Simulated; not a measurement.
# CH₅ClGaN: single points with varied inputs

How do the results and run time of CH₅ClGaN respond when the settings are drawn wide?

Program: an electronic-structure code, Gaussian basis. Level of theory: the settings change from run to run. These are calculated values, not measurements.

### Step 1. The molecule

The structure was relaxed beforehand with PBE0-D4 in a triple-zeta def2 set.

SMILES `[NH2][GaH][CH2]Cl`, 9 atoms, charge 0, spin multiplicity 1.

Atoms are counted from 1 here; the program's logs count them from 0.

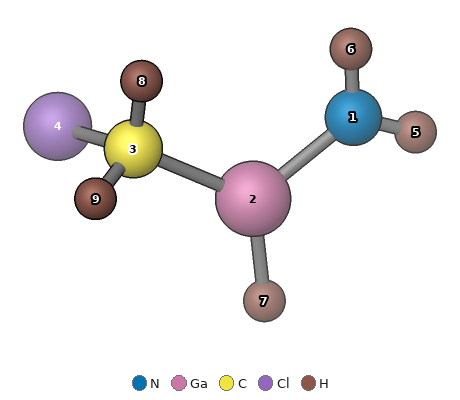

The structure; nitrogen blue, gallium pink, carbon yellow, chlorine purple, hydrogen brown; atoms are numbered from 1 in the order of the file.

As a file:

```xyz
9
charge 0, multiplicity 1
N     0.17546    1.60805   -0.82553
Ga    0.75360   -0.01227   -0.25454
C    -0.46485   -1.01653    0.93871
Cl   -1.17806   -2.28934   -0.11666
H     0.66085    2.16613   -1.50688
H    -0.71988    2.00181   -0.59120
H     2.12845   -0.54626   -0.75431
H    -1.29299   -0.42765    1.32983
H     0.02601   -1.53024    1.76337
```

### Step 2. r2SCANh/6-31G*

Options: charge +1, multiplicity 2, atoms shaken by 0.03 Å, D3(BJ) dispersion, the search for lower states set to light.

Contents of in.yaml:

```yaml
crystal:
  periodic: [false, false, false]
  atoms:
    - {symbol: N, position_ang: [0.216095, 1.611777, -0.846286]}
    - {symbol: Ga, position_ang: [0.758024, 0.027723, -0.309731]}
    - {symbol: C, position_ang: [-0.481668, -1.038433, 0.955888]}
    - {symbol: Cl, position_ang: [-1.161038, -2.331332, -0.103801]}
    - {symbol: H, position_ang: [0.640700, 2.155256, -1.530420]}
    - {symbol: H, position_ang: [-0.706985, 2.014278, -0.583256]}
    - {symbol: H, position_ang: [2.084821, -0.503752, -0.763583]}
    - {symbol: H, position_ang: [-1.288359, -0.406703, 1.287634]}
    - {symbol: H, position_ang: [-0.004043, -1.489030, 1.762822]}
basis:
  gaussian: {orbitals: "6-31G*"}
total_charge: 1
magnetization: {spin_polarized: true, initial_magnetization: 1}
hamiltonian: {xc: {name: r2SCANh}, dispersion: d3bj}
scf: {lower_state_search: light}
```

Run with:

```
> dft run in.yaml --threads 4 --pin off --events-out ev --progress --plain --max-ram 10444MiB
```

The log of the run:

```text
Warning: the engine holds no damping parameters fitted to this dispersion correction and functional, so the run takes those fitted to r2scanh beside the three-body term, which d3bj leaves out (hamiltonian.dispersion, under Limitations)
Functional definition: r2SCANh
  name "r2SCANh"
  cite "Bursch, Neugebauer, Ehlert & Grimme, J. Chem. Phys. 156, 134105 (2022) doi:10.1063/5.0086040"
  cite "Furness, Kaplan, Ning, Perdew & Sun, J. Phys. Chem. Lett. 11, 8208 (2020) doi:10.1021/acs.jpclett.0c02405"
  cite "Furness, Kaplan, Ning, Perdew & Sun, J. Phys. Chem. Lett. 11, 9248 (2020) doi:10.1021/acs.jpclett.0c03077"
  parent r2scan
  parameter a = 0.1
  parameter k0 = 0.174
  parameter k1 = 0.065
  parameter a1 = 4.9479
  exchange = (1 - a)*r2scan_x(k0 = k0, k1 = k1, a1 = a1) + a*exact_x
  correlation = r2scan_c
919 factors; integrals over basis functions are off by at most 7.1e-4 eV
mean field evaluation 1: about -67473.1994 eV, gradient 6.1e1 eV
mean field evaluation 2: about -67430.0635 eV, gradient 9.5e1 eV
mean field evaluation 4: about -67484.1866 eV, gradient 2.6e1 eV
mean field evaluation 8: about -67488.6492 eV, gradient 1.1e0 eV
mean field evaluation 16: about -67488.6995 eV, gradient 1.3e-2 eV
mean field evaluation 32: about -67488.5467 eV, gradient 9.4e-1 eV
mean field -67488.69950940 eV, -2480.1639614871 hartree, gradient 4.3e-5 eV, S^2 0.763784; 4 other end points of the search recorded, 0 dependent functions left out
reference -67488.69952348 eV, -2480.1639620044 hartree; 33, 32 occupied and 61, 62 virtual orbitals, 919 factors
Total energy: -67488.75127136 eV, -2480.1658637039 hartree
```

Run time: 2.8 s. Hardware: 4 threads of AMD EPYC 9R45, shared host; peak memory 0.37 GiB.

⟨S²⟩ 0.764.

### Step 3. CAM-B3LYP/def2-SVP

This run has atoms shaken by 0.03 Å.

Contents of in.yaml:

```yaml
crystal:
  periodic: [false, false, false]
  atoms:
    - {symbol: N, position_ang: [0.228203, 1.623540, -0.824664]}
    - {symbol: Ga, position_ang: [0.748884, -0.019979, -0.219503]}
    - {symbol: C, position_ang: [-0.464898, -1.005401, 0.940016]}
    - {symbol: Cl, position_ang: [-1.112402, -2.306629, -0.128994]}
    - {symbol: H, position_ang: [0.668689, 2.139482, -1.560672]}
    - {symbol: H, position_ang: [-0.729330, 1.958202, -0.565397]}
    - {symbol: H, position_ang: [2.151736, -0.578677, -0.828637]}
    - {symbol: H, position_ang: [-1.277725, -0.454847, 1.370727]}
    - {symbol: H, position_ang: [0.048628, -1.518263, 1.757482]}
basis:
  gaussian: {orbitals: def2-SVP}
hamiltonian: {xc: {name: CAM-B3LYP}}
output: {forces: true}
```

Same command.

The log of the run (excerpt; [...] marks lines left out):

```text
Functional definition: CAM-B3LYP
  name "CAM-B3LYP"
  cite "Yanai, Tew & Handy, Chem. Phys. Lett. 393, 51 (2004) doi:10.1016/j.cplett.2004.06.011"
  cite "Iikura, Tsuneda, Yanai & Hirao, J. Chem. Phys. 115, 3540 (2001) doi:10.1063/1.1383587"
  cite "Becke, Phys. Rev. A 38, 3098 (1988) doi:10.1103/PhysRevA.38.3098"
  cite "Lee, Yang & Parr, Phys. Rev. B 37, 785 (1988) doi:10.1103/PhysRevB.37.785"
  cite "Vosko, Wilk & Nusair, Can. J. Phys. 58, 1200 (1980) doi:10.1139/p80-159"
[...]
  # Exact exchange under (alpha + beta erf(omega r))/r, Becke's under what is left of 1/r.
[...]
1028 factors; integrals over basis functions are off by at most 9.3e-4 eV
294 factors; integrals over basis functions are off by at most 6.6e-6 eV
[...]
Total energy: -67498.94836852 eV, -2480.5406001126 hartree
Atom 0 at     0.228203     1.623540    -0.824664 Å, force    -1.495260    -0.593801     1.186630 eV/Å
Atom 1 at     0.748884    -0.019979    -0.219503 Å, force     1.012045     0.389409    -1.010172 eV/Å
Atom 2 at    -0.464898    -1.005401     0.940016 Å, force     0.701828    -0.679250     0.082232 eV/Å
Atom 3 at    -1.112402    -2.306629    -0.128994 Å, force    -0.191213    -0.047878    -0.100878 eV/Å
Atom 4 at     0.668689     2.139482    -1.560672 Å, force     0.117134     0.378722    -0.390061 eV/Å
Atom 5 at    -0.729330     1.958202    -0.565397 Å, force     1.319625    -0.130589    -0.544016 eV/Å
Atom 6 at     2.151736    -0.578677    -0.828637 Å, force    -0.778598     0.238295     0.471355 eV/Å
Atom 7 at    -1.277725    -0.454847     1.370727 Å, force    -0.796999     0.483927     0.179664 eV/Å
Atom 8 at     0.048628    -1.518263     1.757482 Å, force     0.111438    -0.038834     0.125246 eV/Å
Dipole moment:    -0.058377     0.376684     0.195499 e Å
```

Wall time 0.7 s (4 threads of AMD EPYC 9R45, shared host); peak memory 0.28 GiB.

Largest force 1.999 eV/Å, dipole 2.06 D.

### Step 4. B97/aug-cc-pVDZ

Contents of in.yaml:

```yaml
crystal:
  periodic: [false, false, false]
  atoms:
    - {symbol: N, position_ang: [0.175460, 1.608053, -0.825528]}
    - {symbol: Ga, position_ang: [0.753599, -0.012271, -0.254536]}
    - {symbol: C, position_ang: [-0.464846, -1.016531, 0.938706]}
    - {symbol: Cl, position_ang: [-1.178056, -2.289340, -0.116663]}
    - {symbol: H, position_ang: [0.660848, 2.166126, -1.506880]}
    - {symbol: H, position_ang: [-0.719880, 2.001812, -0.591198]}
    - {symbol: H, position_ang: [2.128453, -0.546259, -0.754309]}
    - {symbol: H, position_ang: [-1.292985, -0.427647, 1.329834]}
    - {symbol: H, position_ang: [0.026008, -1.530243, 1.763374]}
basis:
  gaussian: {orbitals: aug-cc-pVDZ}
hamiltonian: {xc: {name: B97}}
output: {forces: true}
```

Same command.

The log of the run (excerpt; [...] marks lines left out):

```text
Functional definition: B97
  name "B97"
  cite "Becke, J. Chem. Phys. 107, 8554 (1997) doi:10.1063/1.475007"
[...]
      + integral(e_c_pw_opposite_spin*poly(b97_u_opposite, cos0, cos1, cos2))
1561 factors; integrals over basis functions are off by at most 8.6e-4 eV
[...]
mean field -67504.21388001 eV, -2480.7341040908 hartree, gradient 5.7e-5 eV, S^2 0.000000; 0 other end points of the search recorded, 0 dependent functions left out
[...]
reference -67504.21392774 eV, -2480.7341058447 hartree; 33, 33 occupied and 121, 121 virtual orbitals, 1561 factors
Total energy: -67504.21392774 eV, -2480.7341058447 hartree
Atom 0 at     0.175460     1.608053    -0.825528 Å, force    -0.021650     0.159149    -0.045472 eV/Å
Atom 1 at     0.753599    -0.012271    -0.254536 Å, force     0.278472    -0.282427     0.069239 eV/Å
Atom 2 at    -0.464846    -1.016531     0.938706 Å, force     0.255799     0.370605     0.190605 eV/Å
Atom 3 at    -1.178056    -2.289340    -0.116663 Å, force    -0.331084    -0.562490    -0.404643 eV/Å
Atom 4 at     0.660848     2.166126    -1.506880 Å, force     0.129150     0.183848    -0.194885 eV/Å
Atom 5 at    -0.719880     2.001812    -0.591198 Å, force    -0.260130     0.133588     0.060378 eV/Å
Atom 6 at     2.128453    -0.546259    -0.754309 Å, force     0.060070    -0.013798    -0.030956 eV/Å
Atom 7 at    -1.292985    -0.427647     1.329834 Å, force    -0.246977     0.165908     0.115089 eV/Å
Atom 8 at     0.026008    -1.530243     1.763374 Å, force     0.136350    -0.154383     0.240644 eV/Å
Dipole moment:     0.066937     0.402495     0.176650 e Å
```

It took 2.2 s on 4 threads of AMD EPYC 9R45, shared host; peak memory 0.54 GiB.

Largest force 0.768 eV/Å, dipole 2.14 D.

### Step 5. wPBEh/cc-pVDZ

This run has atoms shaken by 0.03 Å.

Contents of in.yaml:

```yaml
crystal:
  periodic: [false, false, false]
  atoms:
    - {symbol: N, position_ang: [0.160245, 1.602958, -0.891227]}
    - {symbol: Ga, position_ang: [0.745639, -0.011205, -0.227372]}
    - {symbol: C, position_ang: [-0.472857, -1.002615, 0.954165]}
    - {symbol: Cl, position_ang: [-1.125661, -2.297658, -0.132724]}
    - {symbol: H, position_ang: [0.650777, 2.216506, -1.483962]}
    - {symbol: H, position_ang: [-0.737054, 1.993667, -0.555864]}
    - {symbol: H, position_ang: [2.150788, -0.585144, -0.770793]}
    - {symbol: H, position_ang: [-1.292302, -0.428189, 1.359150]}
    - {symbol: H, position_ang: [0.026107, -1.513563, 1.729284]}
basis:
  gaussian: {orbitals: cc-pVDZ}
hamiltonian: {xc: {name: wPBEh}}
```

Same command.

The log of the run (excerpt; [...] marks lines left out):

```text
Functional definition: wPBEh
  name "wPBEh"
  cite "Heyd, Scuseria & Ernzerhof, J. Chem. Phys. 118, 8207 (2003) doi:10.1063/1.1564060"
  cite "Krukau, Vydrov, Izmaylov & Scuseria, J. Chem. Phys. 125, 224106 (2006) doi:10.1063/1.2404663"
  cite "Heyd & Scuseria, J. Chem. Phys. 120, 7274 (2004) doi:10.1063/1.1668634"
  cite "Ernzerhof & Perdew, J. Chem. Phys. 109, 3313 (1998) doi:10.1063/1.476928"
  cite "Perdew, Burke & Ernzerhof, Phys. Rev. Lett. 77, 3865 (1996) doi:10.1103/PhysRevLett.77.3865"
  parent pbe
[...]
1000 factors; integrals over basis functions are off by at most 1.3e-3 eV
88 factors; integrals over basis functions are off by at most 2.9e-7 eV
[...]
mean field -67495.26581671 eV, -2480.4052688296 hartree, gradient 1.9e-5 eV, S^2 0.000000; 0 other end points of the search recorded, 0 dependent functions left out
reference -67495.26585751 eV, -2480.4052703291 hartree; 33, 33 occupied and 65, 65 virtual orbitals, 1000 factors
Total energy: -67495.26585751 eV, -2480.4052703291 hartree
```

Wall time 0.6 s (4 threads of AMD EPYC 9R45, shared host); peak memory 0.26 GiB.

### Step 6. SVWN5/def2-TZVP

This run has unrestricted orbitals, a point charge of 1.00 e beside it, the search for lower states set to off.

Contents of in.yaml:

```yaml
crystal:
  periodic: [false, false, false]
  atoms:
    - {symbol: N, position_ang: [0.175460, 1.608053, -0.825528]}
    - {symbol: Ga, position_ang: [0.753599, -0.012271, -0.254536]}
    - {symbol: C, position_ang: [-0.464846, -1.016531, 0.938706]}
    - {symbol: Cl, position_ang: [-1.178056, -2.289340, -0.116663]}
    - {symbol: H, position_ang: [0.660848, 2.166126, -1.506880]}
    - {symbol: H, position_ang: [-0.719880, 2.001812, -0.591198]}
    - {symbol: H, position_ang: [2.128453, -0.546259, -0.754309]}
    - {symbol: H, position_ang: [-1.292985, -0.427647, 1.329834]}
    - {symbol: H, position_ang: [0.026008, -1.530243, 1.763374]}
basis:
  gaussian: {orbitals: def2-TZVP, point_charges: [{charge: 1.00, position_ang: [4.943, -0.289, 0.166]}]}
magnetization: {spin_polarized: true, initial_magnetization: 0}
hamiltonian: {xc: {name: SVWN5}}
scf: {lower_state_search: off}
output: {forces: true}
```

Same command.

The log of the run (excerpt; [...] marks lines left out):

```text
Functional definition: SVWN5
  name "SVWN5"
  cite "Dirac, Proc. Camb. Phil. Soc. 26, 376 (1930) doi:10.1017/S0305004100016108"
  cite "Slater, Phys. Rev. 81, 385 (1951) doi:10.1103/PhysRev.81.385"
  cite "Vosko, Wilk & Nusair, Can. J. Phys. 58, 1200 (1980) doi:10.1139/p80-159"
[...]
1179 factors; their error is unknown
[...]
mean field -67366.26671739 eV, -2475.6646393685 hartree, gradient 5.9e-6 eV, S^2 0.000000; 0 other end points of the search recorded, 0 dependent functions left out
[...]
reference -67366.26675743 eV, -2475.6646408398 hartree; 33, 33 occupied and 144, 144 virtual orbitals, 1179 factors
Total energy: -67366.26675743 eV, -2475.6646408398 hartree
Atom 0 at     0.175460     1.608053    -0.825528 Å, force     0.709266    -0.901769     0.255603 eV/Å
Atom 1 at     0.753599    -0.012271    -0.254536 Å, force    -1.143897     0.331742     0.327778 eV/Å
Atom 2 at    -0.464846    -1.016531     0.938706 Å, force     0.283901    -0.197505    -0.694516 eV/Å
Atom 3 at    -1.178056    -2.289340    -0.116663 Å, force     0.230421     0.259237     0.079343 eV/Å
Atom 4 at     0.660848     2.166126    -1.506880 Å, force     0.222330     0.278760    -0.393105 eV/Å
Atom 5 at    -0.719880     2.001812    -0.591198 Å, force    -0.504846     0.105530     0.196178 eV/Å
Atom 6 at     2.128453    -0.546259    -0.754309 Å, force     0.479283     0.020544     0.012408 eV/Å
Atom 7 at    -1.292985    -0.427647     1.329834 Å, force    -0.169982     0.273678     0.067192 eV/Å
Atom 8 at     0.026008    -1.530243     1.763374 Å, force     0.144503    -0.129514     0.256778 eV/Å
Dipole moment:    -0.411475     0.430274     0.138282 e Å
Checks for a lower state left out: stability, starts, cluster_reference, orbital_swaps, neighbouring_geometries, increment
```

Wall time 0.55 s (4 threads of AMD EPYC 9R45, shared host); peak memory 0.26 GiB.

Largest force 1.235 eV/Å, dipole 2.94 D, ⟨S²⟩ 0.000.

(Continued in part 2 of 2.)
